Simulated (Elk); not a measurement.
# CrAgSe₂: density of states, spin by spin

CrAgSe₂, trigonal, space group R3m (No. 160), with a = 3.682 Å and c = 21.230 Å. A PBE+U calculation with U = 3.5 eV on Cr d in Elk (8 × 8 × 8 k-points). Zero is the top of the valence band. The minority spin is drawn downwards.

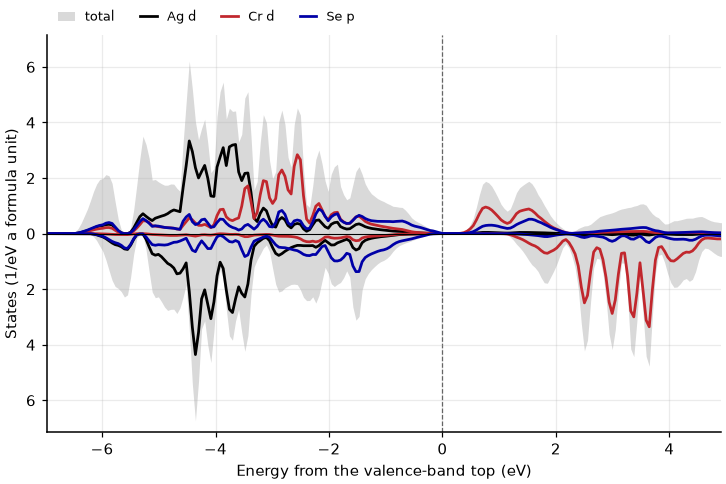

The two spins differ by 3.00 electrons a formula unit: a spin moment of 3.00 μB. No states of either spin lie in the 0.3 eV above zero. Gaps from PBE+U hang on the choice of U and are often still too small. Of the few simple magnetic orders tried, parallel moments have the lowest energy. That alone doesn't make CrAgSe₂ a ferromagnet, since spirals and orders with longer periods weren't among them. The curves by orbital count only what lies inside spheres round the atoms.

Measured cost: 1.8 min on 16 threads of Arm Neoverse V1, shared host (Elk, PBE+U, LAPW, spin-polarised, CrAgSe2, 4 atoms, k-mesh 8×8×8).
